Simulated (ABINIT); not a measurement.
# A GW chain in ABINIT: BP (P6_3mc)

How does a plane-wave GW calculation on BP (P6_3mc) run from the first input to the gap?

Main program and level: ABINIT 10.8.3; LDA and many-body steps on it, plane waves.

**1. Set-up**

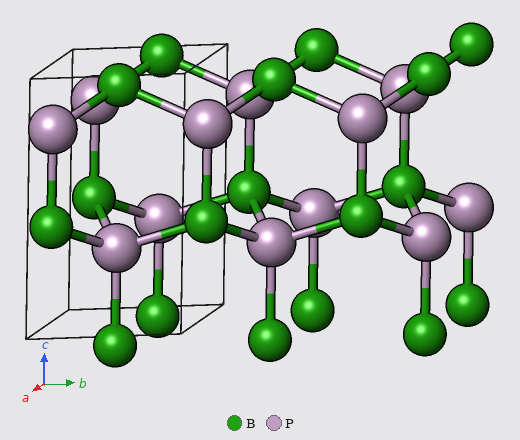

The starting structure, seen slightly off an axis (boron green, phosphorus pink). 2×3×1 cells are drawn. Some periodic images of atoms are drawn too.

As a file:

```cif
data_structure
_symmetry_space_group_name_H-M 'P6_3mc'
_symmetry_Int_Tables_number 186
_cell_length_a 3.1883
_cell_length_b 3.1883
_cell_length_c 5.2901
_cell_angle_alpha 90.000
_cell_angle_beta 90.000
_cell_angle_gamma 120.000
_cell_volume 46.57
loop_
_atom_site_label
_atom_site_type_symbol
_atom_site_symmetry_multiplicity
_atom_site_Wyckoff_symbol
_atom_site_fract_x
_atom_site_fract_y
_atom_site_fract_z
_atom_site_occupancy
B1 B 2 b 0.66667 0.33333 0.50041 1
P1 P 2 b 0.66667 0.33333 0.87459 1
```

The cell and positions are those that the Materials Project relaxed with its own functionals (PBE, PBE+U or r2SCAN), kept fixed. This is not the form that BP usually takes at ambient conditions.

**2. Ground state**

This step: ABINIT 10.8.3; DFT, LDA, plane waves, norm-conserving pseudopotentials.

The ground-state density comes first.

The input, run.abi:

```
acell 3*1.0 Angstrom
rprim 
  3.188315636131 0.000000000018 0.000000000000
  -1.594157818081 2.761162336164 0.000000000000
  0.000000000000 0.000000000000 5.290073530000
ntypat 2
znucl 5 15
natom 4
typat 1 1 2 2
xred 
  0.666666666667 0.333333333333 0.500407340000
  0.333333333333 0.666666666667 0.000407340000
  0.666666666667 0.333333333333 0.874592660000
  0.333333333333 0.666666666667 0.374592660000
pp_dirpath "pseudos"
pseudos "B.upf, P.upf"
ecut 34
ngkpt 6 6 4
nshiftk 1
shiftk 0 0 0
kptopt 1
chksymbreak 0
nband 14
occopt 1
tolvrs 1e-10
nstep 60
prtwf 0
optforces 0
optstress 0
indata_prefix "in"
outdata_prefix "out"
tmpdata_prefix "tmp"
```

Started as:

```sh
$ OMP_NUM_THREADS=1 mpirun -n 4 abinit run.abi > log
```

Numbers of over 12 decimals in the logs are rounded to 6 here.

Output:

```text
.Version 10.8.3 of ABINIT. v10.8.2 released Aug 2026.

 Symmetries : space group P6_3 m c (#186); Bravais hP (primitive hexag.)
================================================================================
 Values of the parameters that define the memory need of the present run
     intxc =       0    ionmov =       0      iscf =       7    lmnmax =       6
     lnmax =       6     mgfft =      54  mpssoang =       3    mqgrid =    3001
     natom =       4  nloc_mem =       1    nspden =       1   nspinor =       1
    nsppol =       1      nsym =      12    n1xccc =    2501    ntypat =       2
    occopt =       1   xclevel =       1
-    mband =          14        mffmem =           1         mkmem =           6
       mpw =        2997          nfft =       55296          nkpt =          21
================================================================================
  Rough estimation (10% accuracy) of disk space for files :
================================================================================

--------------------------------------------------------------------------------
------------- Echo of variables that govern the present computation ------------
--------------------------------------------------------------------------------
 -outvars: echo values of preprocessed input variables --------
            acell      1.8897261259E+00  1.8897261259E+00  1.8897261259E+00 Bohr

      chksymbreak           0
             ecut      3.40000000E+01 Hartree
-          fftalg         312

              ixc       -1012
              kpt      0.00000000E+00  0.00000000E+00  0.00000000E+00
                       1.66666667E-01  0.00000000E+00  0.00000000E+00
                       3.33333333E-01  0.00000000E+00  0.00000000E+00
                       5.00000000E-01  0.00000000E+00  0.00000000E+00
                       1.66666667E-01  1.66666667E-01  0.00000000E+00
                       3.33333333E-01  1.66666667E-01  0.00000000E+00
                       3.33333333E-01  3.33333333E-01  0.00000000E+00
                       0.00000000E+00  0.00000000E+00  2.50000000E-01
                       1.66666667E-01  0.00000000E+00  2.50000000E-01
   [... 10 further rows ...]
                       3.33333333E-01  1.66666667E-01  5.00000000E-01
                       3.33333333E-01  3.33333333E-01  5.00000000E-01
         kptrlatt        6    0    0      0    6    0      0    0    4
          kptrlen      3.61502601E+01
P           mkmem           6
            natom           4
            nband          14
            ngfft          32      32      54
             nkpt          21
            nstep          60
             nsym          12
           ntypat           2
              occ      2.000000  2.000000  2.000000  2.000000  2.000000  2.000000
                       2.000000  2.000000  0.000000  0.000000  0.000000  0.000000
                       0.000000  0.000000
        optforces           0
        optstress           0
            prtwf           0
            rprim      3.1883156361E+00  1.8000000000E-11  0.0000000000E+00
[...]
spgroup         186

           tolvrs      1.00000000E-10

             xred      6.6666666667E-01  3.3333333333E-01  5.0040734000E-01
[...]
znucl        5.00000   15.00000

================================================================================

 chkinp: Checking input parameters for consistency.

================================================================================
== DATASET  1 ==================================================================
-   mpi_nproc: 4, omp_nthreads: 1 (-1 if OMP is not activated)

--- !DatasetInfo
iteration_state: {dtset: 1, }
dimensions: {natom: 4, nkpt: 21, mband: 14, nsppol: 1, nspinor: 1, nspden: 1, mpw: 2997, }
cutoff_energies: {ecut:  34.0, pawecutdg:  -1.0, }
electrons: {nelect:   1.60000000E+01, charge:   0.00000000E+00, occopt:   1.00000000E+00, tsmear:   1.00000000E-02, }

 Real(R)+Recip(G) space primitive vectors, cartesian coordinates (Bohr,Bohr^-1):
 R(1)=  6.0250434  0.0000000  0.0000000  G(1)=  0.1659739  0.0958251  0.0000000
 R(2)= -3.0125217  5.2178406  0.0000000  G(2)=  0.0000000  0.1916502  0.0000000
 R(3)=  0.0000000  0.0000000  9.9967902  G(3)=  0.0000000  0.0000000  0.1000321
 Unit cell volume ucvol=  3.1427625E+02 bohr^3
 Angles (23,13,12)=  9.00000000E+01  9.00000000E+01  1.20000000E+02 degrees

 getcut: wavevector=  0.0000  0.0000  0.0000  ngfft=  32  32  54
         ecut(hartree)=     34.000   => boxcut(ratio)=   2.02342

--- Pseudopotential description ------------------------------------------------
- B Generated using ONCVPSP code by D. R. Hamann
-  5.00000   3.00000  180309                  znucl, zion, pspdat
12 -1012 1 -1 1498                            pspcod,pspxc,lmax,lloc,mmax
     nproj     2     2     0
  pspatm : epsatm=    3.19369156
         --- l  ekb(1:nproj) -->
[...]
pspatm: atomic psp has been read  and splines computed

- P Generated using ONCVPSP code by D. R. Hamann
- 15.00000   5.00000  180309                  znucl, zion, pspdat
12 -1012 2 -1 1298                            pspcod,pspxc,lmax,lloc,mmax
     nproj     2     2     2
  pspatm : epsatm=    7.03163270
         --- l  ekb(1:nproj) -->
[...]
pspatm: atomic psp has been read  and splines computed

   3.27210376E+02                                ecore*ucvol(ha*bohr**3)
--------------------------------------------------------------------------------

_setup2: Arith. and geom. avg. npw (full set) are    2977.063    2977.047

================================================================================

--- !BeginCycle
iteration_state: {dtset: 1, }
solver: {iscf: 7, nstep: 60, nline: 4, wfoptalg: 0, }
tolerances: {tolvrs: 1.00E-10, }

     iter   Etot(hartree)      deltaE(h)  residm     vres2
 ETOT  1  -19.827156507238    -1.983E+01 5.369E-02 1.878E+02
 ETOT  2  -19.877764824119    -5.061E-02 1.977E-02 3.729E+01
 ETOT  3  -19.888714686027    -1.095E-02 2.617E-03 4.164E-01
 ETOT  4  -19.888810480977    -9.579E-05 9.838E-04 4.686E-03
 ETOT  5  -19.888810859503    -3.785E-07 1.262E-04 2.635E-05
 ETOT  6  -19.888810861572    -2.069E-09 4.007E-05 1.696E-07
 ETOT  7  -19.888810861593    -2.103E-11 3.982E-05 1.228E-09
 ETOT  8  -19.888810861593    -6.750E-14 3.483E-05 1.236E-11

 At SCF step    8       vres2   =  1.24E-11 < tolvrs=  1.00E-10 =>converged.

--- !ResultsGS
iteration_state: {dtset: 1, }
comment   : Summary of ground state results
lattice_vectors:
- [  6.0250434,   0.0000000,   0.0000000, ]
- [ -3.0125217,   5.2178406,   0.0000000, ]
- [  0.0000000,   0.0000000,   9.9967902, ]
lattice_lengths: [   6.02504,    6.02504,    9.99679, ]
lattice_angles: [ 90.000,  90.000, 120.000, ] # degrees, (23, 13, 12)
lattice_volume:   3.1427625E+02
convergence: {deltae: -6.750E-14, res2:  1.236E-11, residm:  3.483E-05, diffor:  0.000E+00, }
etotal    :  -1.98888109E+01
entropy   :   0.00000000E+00
fermie    :   2.79400463E-01
cartesian_stress_tensor: null
pressure_GPa: null
xred      :
- [  6.6667E-01,   3.3333E-01,   5.0041E-01,  B]
- [  3.3333E-01,   6.6667E-01,   4.0734E-04,  B]
- [  6.6667E-01,   3.3333E-01,   8.7459E-01,  P]
- [  3.3333E-01,   6.6667E-01,   3.7459E-01,  P]
cartesian_forces: null
force_length_stats: {min: null, max: null, mean: null, }

 Integrated electronic density in atomic spheres:
 ------------------------------------------------
 Atom  Sphere_radius  Integrated_density
[...]
4        2.00000          2.93759312
================================================================================

 ----iterations are completed or convergence reached----

 Mean square residual over all n,k,spin=   21.375E-08; max=  34.828E-06
 reduced coordinates (array xred) for    4 atoms
       0.666666666667      0.333333333333      0.500407340000
       0.333333333333      0.666666666667      0.000407340000
       0.666666666667      0.333333333333      0.874592660000
       0.333333333333      0.666666666667      0.374592660000
 rms dE/dt=  0.0000E+00; max dE/dt=  0.0000E+00; dE/dt below (all hartree)
    1       0.000000000000      0.000000000000      0.000000000000
    2       0.000000000000      0.000000000000      0.000000000000
    3       0.000000000000      0.000000000000      0.000000000000
    4       0.000000000000      0.000000000000      0.000000000000

 cartesian coordinates (angstrom) at end:
    1      1.594158     0.920387     2.647192
    2     -1.033e-11     1.840775     0.00215486
    3      1.594158     0.920387     4.626659
    4     -1.033e-11     1.840775     1.981623
 length scales=  1.889726125908  1.889726125908  1.889726125908 bohr
              =  1.000000000000  1.000000000000  1.000000000000 angstroms
 prteigrs : about to open file out_EIG
 Fermi (or HOMO) energy (hartree) =   0.27940   Average Vxc (hartree)=  -0.40646
 Eigenvalues (hartree) for nkpt=  21  k points:
 kpt#   1, nband= 14, wtk=  0.00694, kpt=  0.0000  0.0000  0.0000 (reduced coord)
  -0.29922   -0.18008   -0.06422    0.20195    0.20195    0.26336    0.27940    0.27940
   0.37971    0.37971    0.39606    0.39734    0.49041    0.49041
 prteigrs : prtvol=0 or 1, do not print more k-points.

--- !EnergyTerms
iteration_state     : {dtset: 1, }
comment             : Components of total free energy in Hartree
kinetic             :  9.34439724051407E+00
hartree             :  1.27885844224506E+00
xc                  : -6.64642649999436E+00
Ewald energy        : -2.09813750347438E+01
psp_core            :  1.04115528193776E+00
local_psp           : -6.07266619318650E+00
non_local_psp       :  2.14724590163449E+00
total_energy        : -1.98888108615932E+01
total_energy_eV     : -5.41202114328076E+02
band_energy         :  4.85937099487991E-01

== END DATASET(S) ==============================================================
================================================================================

 -outvars: echo values of variables after computation  --------
           etotal     -1.9888810862E+01
            nband          14
             nkpt          21
          spgroup         186
 [... the other variables as echoed above ...]

 Calculation completed.
```

Run time: 5.7 s. Hardware: 4 MPI ranks of Arm Neoverse V2, shared host; peak memory 0.28 GiB.

This step gave:

```yaml
total_energy: -541.2021 eV
gap: 0.9249 eV
k_of_the_valence_top: 0, 0, 0
k_of_the_conduction_bottom: 0.3333, 0.3333, 0
least_direct_gap: 2.730 eV
```

The gap is indirect, with the least direct gap 1.80 eV higher.

(Continued in part 2 of 3.)

[Paths, hosts, dates, memory and timing lines, banners, echoed tables and standing remarks are left out of the program output.]

[Logs are printed without paths, hosts, clocks, repeated set-up lines and the standing remarks that a program may print on its own settings, such as how far it seeks lower states.]

[Runs of the session that timed out or met a known fault of the program may be left out.]

[Hosts, paths, dates, database ids (printed as entryN), source tags and the programs' standing remarks are cut or masked in the printed files.]

[G0W0 gaps are taken among the corrected bands and points alone; a level outside them can change the order at an edge.]

[Where the unnamed code stands beside ABINIT at settings called matched, ABINIT's density can come from a denser mesh and the files from another edition; pairs whose starting gaps differed by over 0.03 eV were left out, so agreement reads better than it is.]
